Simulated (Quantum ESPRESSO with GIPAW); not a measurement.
**7Li and 35Cl NMR of LiCl, calculated**

Wanted: NMR shieldings for each site of LiCl.

Main program and level: Quantum ESPRESSO with GIPAW 8.0dev (patched build); DFT, PBE, plane-wave PAW (pslibrary 1.0.0 recipes), scalar-relativistic, GIPAW; a patched development version of the program.

### 1. The structure

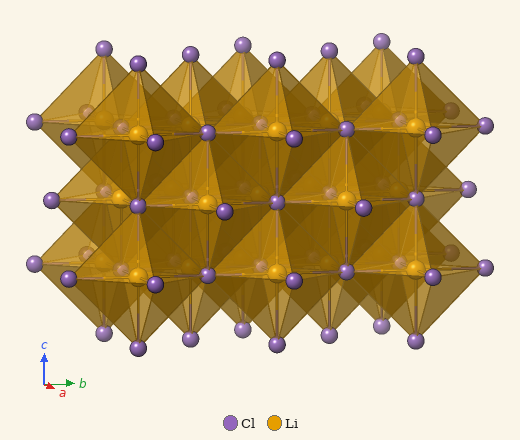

The starting structure, seen slightly off an axis (chlorine purple, lithium orange). 1×2×1 cells are drawn. This picture shows the conventional cell, with its axes. Some periodic images of atoms are drawn too.

The cell is an entry of the Crystallography Open Database; it need not be the form that is stable at ambient conditions.

A relaxation of the atoms beforehand (Quantum ESPRESSO with GIPAW) moved none by more than 0.003 Å.

### 2. The SCF step

GIPAW is a response on top of the ground state, so the wavefunctions come first. Their errors pass straight into the induced current, hence the tight threshold. No empty states are asked for: the response is solved without them. The mesh has a spacing of 0.36 Å⁻¹ at most. The PAW files were made with ld1.x from the pslibrary 1.0.0 recipes, with GIPAW reconstruction switched on.

The input, scf.in:

```
&control
  calculation = 'scf'
  prefix = 'x'
  outdir = './tmp/'
  pseudo_dir = './'
/
&system
  ibrav = 0
  nat = 2
  ntyp = 2
  ecutwfc = 55
  ecutrho = 330
  nbnd = 5
/
&electrons
  conv_thr = 1.0d-10
  mixing_beta = 0.7
  electron_maxstep = 100
/
ATOMIC_SPECIES
  Cl 35.450 Cl.pbe-n-kjpaw_psl.1.0.0-gipaw.UPF
  Li 6.940 Li.pbe-sl-kjpaw_psl.1.0.0-gipaw.UPF
CELL_PARAMETERS angstrom
  0.00000000 2.56477000 2.56477000
  2.56477000 0.00000000 2.56477000
  2.56477000 2.56477000 0.00000000
ATOMIC_POSITIONS crystal
  Cl 0.50000000 0.50000000 0.50000000
  Li 0.00000000 0.00000000 0.00000000
K_POINTS automatic
  6 6 6 0 0 0
```

On the command line:

```console
> mpirun -np 4 pw.x -nk 4 -in scf.in > scf.out
```

Output:

```text
using ibrav=0 with symmetry is DISCOURAGED, use correct ibrav instead

     bravais-lattice index     =            0
     lattice parameter (alat)  =       6.8543  a.u.
     unit-cell volume          =     227.7046 (a.u.)^3
     number of atoms/cell      =            2
     number of atomic types    =            2
     number of electrons       =        10.00
     number of Kohn-Sham states=            5
     kinetic-energy cutoff     =      55.0000  Ry
     charge density cutoff     =     330.0000  Ry
     scf convergence threshold =      1.0E-10
     mixing beta               =       0.7000
     number of iterations used =            8  plain     mixing
     Exchange-correlation= SLA-PW-PBX-PBC
                           (   1   4   3   4   0   0   0)
[...]
Cl                7.00    35.45000     Cl( 1.00)
     Li                3.00     6.94000     Li( 1.00)

     48 Sym. Ops., with inversion, found
[...]
number of k points=    16
[...]
Dense  grid:    23049 G-vectors     FFT dimensions: (  40,  40,  40)

     Smooth grid:    12507 G-vectors     FFT dimensions: (  36,  36,  36)

     Check: negative core charge=   -0.000002

     Initial potential from superposition of free atoms

     starting charge       9.9954, renormalised to      10.0000
     Starting wfcs are    9 randomized atomic wfcs

     Self-consistent Calculation

     iteration #  1     ecut=    55.00 Ry     beta= 0.70
     Davidson diagonalization with overlap
     ethr =  1.00E-02,  avg # of iterations =  1.0

     Threshold (ethr) on eigenvalues was too large:
     Diagonalizing with lowered threshold

     Davidson diagonalization with overlap
     ethr =  2.99E-04,  avg # of iterations =  3.3

     total energy              =     -94.63409069 Ry
     estimated scf accuracy    <       0.02350776 Ry

     iteration #  2     ecut=    55.00 Ry     beta= 0.70
     Davidson diagonalization with overlap
     ethr =  2.35E-04,  avg # of iterations =  2.4

     total energy              =     -94.64131428 Ry
     estimated scf accuracy    <       0.00369076 Ry

     iteration #  3     ecut=    55.00 Ry     beta= 0.70
[...]
total energy              =     -94.64221811 Ry
     estimated scf accuracy    <       0.00012132 Ry

[...]
total energy              =     -94.64233193 Ry
[...]
iteration # 10     ecut=    55.00 Ry     beta= 0.70
     Davidson diagonalization with overlap
     ethr =  5.88E-12,  avg # of iterations =  4.0

     total energy              =     -94.64233193 Ry
     estimated scf accuracy    <          1.5E-10 Ry

     iteration # 11     ecut=    55.00 Ry     beta= 0.70
     Davidson diagonalization with overlap
     ethr =  1.51E-12,  avg # of iterations =  2.1

     End of self-consistent calculation
     [one-electron energies left out]

!    total energy              =     -94.64233193 Ry
     total all-electron energy =      -938.310924 Ry
     estimated scf accuracy    <          4.5E-12 Ry

     The total energy is the sum of the following terms:
     one-electron contribution =     -10.68251689 Ry
     hartree contribution      =       8.09867670 Ry
     xc contribution           =     -14.54938143 Ry
     ewald contribution        =     -32.15486348 Ry
     one-center paw contrib.   =     -45.35424684 Ry

     convergence has been achieved in  11 iterations
[...]
JOB DONE.
```

Run time: 3.5 s. Hardware: 4 MPI ranks of Arm Neoverse V2, shared host; peak memory 0.38 GiB.

It converged in 11 cycles to an estimated accuracy of 4e-12 Ry, on 16 irreducible k-points.

### 3. GIPAW: job nmr

A uniform field breaks periodicity, so gipaw.x applies it as a wave of small q and takes the limit. It solves for the first-order states, builds the induced current and gets the field at each nucleus by Biot–Savart; the PAW spheres add what the smooth waves miss near the nuclei. pawproj makes the reconstruction use the PAW data sets' own projectors.

The input, nmr.in:

```
&inputgipaw
  job = 'nmr'
  prefix = 'x'
  tmp_dir = './tmp/'
  restart_mode = 'from_scratch'
  verbosity = 'low'
  q_gipaw = 0.01
  spline_ps = .true.
  conv_threshold = 1.0d-11
  use_nmr_macroscopic_shape = .false.
  pawproj(1) = .true.
  pawproj(2) = .true.
/
```

On the command line:

```console
> mpirun -np 4 gipaw.x -in nmr.in > nmr.out
```

Output:

```text
[banner, memory and clock lines left out]
[a note of our patched build left out]

     Parallelizing q-star over 1 images

     IMPORTANT: XC functional enforced from input :
     Exchange-correlation= PBE
                           (   1   4   3   4   0   0   0)
     Any further DFT definition will be discarded
     Please, verify this is what you really want

     Check: negative core charge=   -0.000002
[...]
alpha_pv=     87.0158 eV

     spline_ps is .false., expect some extrapolation errors

     q-space interpolation up to    66.00 Rydberg

     GIPAW job: nmr
     NMR macroscopic correction: no
[...]
Computing the magnetic susceptibility     isolve=0    ethr=  0.1000E-10
     Starting from scratch
     k-point #    1 of    16      pool #  1    cpu time:       0.4
[...]
End of magnetic susceptibility calculation

     f-sum rule (1st term):
            -9.4739          0.0000          0.0000
             0.0000         -9.4739          0.0000
             0.0000          0.0000         -9.4739

     f-sum rule (2nd term):
            -0.1293          0.0000         -0.0000
             0.0000         -0.1293         -0.0000
            -0.0000         -0.0000         -0.1293

     f-sum rule (should be    -9.5997):
            -9.6032          0.0000          0.0000
             0.0000         -9.6032          0.0000
             0.0000          0.0000         -9.6032

[... susceptibilities left out ...]
     Contributions to the NMR chemical shifts: -------------------------------

     Macroscopic shape contribution in ppm:                    0.00
             0.0000          0.0000          0.0000
             0.0000          0.0000          0.0000
             0.0000          0.0000          0.0000

     Core contribution in ppm:

     Atom  1  Cl  pos: (  0.707107  0.707107  0.707107)  core sigma:        1050.85
     Atom  2  Li  pos: (  0.000000  0.000000  0.000000)  core sigma:           0.00

     Bare contribution in ppm:

     Atom  1  Cl  pos: (  0.707107  0.707107  0.707107)  bare sigma:          79.58
[...]
Atom  2  Li  pos: (  0.000000  0.000000  0.000000)  bare sigma:          10.62
[...]
Diamagnetic contribution in ppm:

     Atom  1  Cl  pos: (  0.707107  0.707107  0.707107)  dia sigma:          -8.14
[...]
Atom  2  Li  pos: (  0.000000  0.000000  0.000000)  dia sigma:          71.50
[...]
Paramagnetic contribution in ppm:

     Atom  1  Cl  pos: (  0.707107  0.707107  0.707107)  para sigma:        -365.99
[...]
Atom  2  Li  pos: (  0.000000  0.000000  0.000000)  para sigma:          -1.41
[...]
Paramagnetic US occ-occ contribution in ppm:

     Atom  1  Cl  pos: (  0.707107  0.707107  0.707107)  para_oo sigma:          -0.45
[...]
Atom  2  Li  pos: (  0.000000  0.000000  0.000000)  para_oo sigma:          -0.00
[...]
Paramagnetic US L_R Q_R contribution in ppm:

     Atom  1  Cl  pos: (  0.707107  0.707107  0.707107)  para_lq sigma:         154.21
[...]
Atom  2  Li  pos: (  0.000000  0.000000  0.000000)  para_lq sigma:          -0.08
[...]
Total NMR chemical shifts in ppm: ---------------------------------------
     (adopting the Simpson convention for anisotropy and asymmetry)-----------

     Atom  1  Cl  pos: (  0.707107  0.707107  0.707107)  Total sigma:         910.07
           910.0667         -0.0000         -0.0000
            -0.0000        910.0667         -0.0000
            -0.0000         -0.0000        910.0667

     Cl      1    anisotropy:      0.00    eta:    0.0000
[...]
Atom  2  Li  pos: (  0.000000  0.000000  0.000000)  Total sigma:          80.62
            80.6224         -0.0000         -0.0000
            -0.0000         80.6224         -0.0000
            -0.0000         -0.0000         80.6224

     Li      2    anisotropy:      0.00    eta:    0.0000
[...]
```

Elapsed: 16 s, on 4 MPI ranks; peak memory 0.25 GiB.

The f-sum rule is met to 0.0035 of 9.6 (0.04 %). Converged shieldings require that this miss be small, but a small miss does not prove them.

From the symmetric part of each tensor, with principal values σ11 ≤ σ22 ≤ σ33: σ_iso is their mean, the span is σ33 − σ11 and the skew 3(σ_iso − σ22)/span. (gipaw.x prints an anisotropy in another convention.)

| site | atom no. | atoms in cell | σ_iso (ppm) | span (ppm) | skew |
| --- | --- | --- | --- | --- | --- |
| Cl | 1 | 1 | 910.1 | 0.0 | - |
| Li | 2 | 1 | 80.62 | 0.00 | - |

The macroscopic shape term is switched off. For a spherical sample the valence susceptibility of this run would add about 11 ppm to every site, a rough estimate, since the susceptibility converges slowly and lacks part of the PAW terms. Differences within the crystal don't depend on it, but shieldings of different compounds can't be compared to better than a few ppm without it.

Cl and Li sit on cubic site symmetry, where the tensor must be isotropic.

How the isotropic values are made up (ppm). The core part is that of the free atom's core; bare is the current of the smooth valence states; the last two are what the PAW spheres add to the diamagnetic and the paramagnetic current:

| site | core | bare | reconstruction, dia | reconstruction, para |
| --- | --- | --- | --- | --- |
| Cl | 1050.8 | 79.6 | -8.1 | -212.2 |
| Li | 0.0 | 10.6 | 71.5 | -1.5 |

### 4. From shieldings to shifts

A shielding is counted from the bare nucleus and a shift from a reference compound, with the opposite sign. Here the reference is a mean over several measured solids, with the slope held at one.

Shifts follow from reference lines fitted to measured solids with this functional and these files. 7Li: δ = (87.58 − σ), zero at aqueous Li+, fitted to 4 measured values, from Li2O, Li2S, LiBr and LiF, with a scatter of 0.53 ppm r.m.s. (this compound left out), with σ taken with the shape term of a sphere (10.5 ppm here). Kinds of site that fitted badly were split off after the misses were seen, so the scatter is that of the points kept.

Covalently bonded atoms count as neighbours within 1.18 times the sum of their radii. Otherwise a cation's neighbours lie within 1.2 times its shortest bond (1.3 for large cations, each anion's radius taken off where they differ), and an anion's are the cations that count it.

| site | atom no. | atoms in cell | surroundings | bonds (Å) | δ_iso (ppm) |
| --- | --- | --- | --- | --- | --- |
| Cl | 1 | 1 | bound to Li6 | 2.565 | - |
| Li | 2 | 1 | LiCl6 | 2.565 | -3.55 |

### 5. Other settings and structures

Each row names what was changed: another mesh tests the sampling of the zone; another cutoff tests the basis; another functional shows how far the paramagnetic term hangs on the exchange-correlation form.

Changes of σ_iso (ppm) against the run above (PBE, cutoffs 55 and 330 Ry, mesh 6×6×6, 77 s). Times are CPU times of pw.x and gipaw.x together, on 4 MPI ranks of Arm Neoverse V2, shared host; on a shared host they are rough. A run is marked as doubtful where the f-sum miss passes 0.015 electrons, or that much for each three atoms in larger cells (with Tl, Pb, Hg, Bi or Sn a third of that, or a mesh spacing over 0.26 Å⁻¹), or where the susceptibility is unphysically large.

| run | CPU time | f-sum miss | Cl | Li |
| --- | --- | --- | --- | --- |
| mesh 7×7×7 | 92 s | 7.0e-4 | +1.4 | +0.01 |
| cutoffs 40 and 330 Ry (coarse on purpose) | 53 s | 0.0038 | +1.2 | +0.09 |
| mesh 4×4×4 (marked) | 48 s | 0.071 | -25.9 | -0.26 |
| Wu-Cohen | 75 s | 0.0040 | -14.8 | -0.13 |

The largest move is -25.9 ppm, on Cl, from mesh 4×4×4.

### 6. Results

| Property | Result |
| --- | --- |
| 7Li shift | -3.55 ppm |
| 35Cl shielding without shape term | 910.1 ppm |

What this shows: 7Li has one site (LiCl6), with isotropic shift -3.55 ppm. Going to mesh 7×7×7 changes no isotropic shielding by more than 1.5 ppm, a first measure of the error left in that respect. A higher cutoff was not carried through on these files. The cheaper run with cutoffs 40 and 330 Ry takes about 70 % of the time and is off by 0.088 ppm on Li, and by 1.3 ppm at most. The largest change with the functional is 14.8 ppm in absolute shielding; part of that drops out once each functional has its own reference line. This build of gipaw.x prints that it is not audited and that its numbers are no references by themselves. It also reports spline_ps as false although the input sets it; why was not traced.

[Banner, clock, file and message-heading lines were taken out of the pw.x and gipaw.x logs.]

[Logs are printed without paths, hosts, clocks, repeated set-up lines and the standing remarks that a program may print on its own settings, such as how far it seeks lower states.]

[Hosts, paths, dates, database ids (printed as entryN), source tags and the programs' standing remarks are cut or masked in the printed files.]

[Where no reference line passes its bar on scatter, no shift is given, so a measured shift of this compound may stand uncompared.]
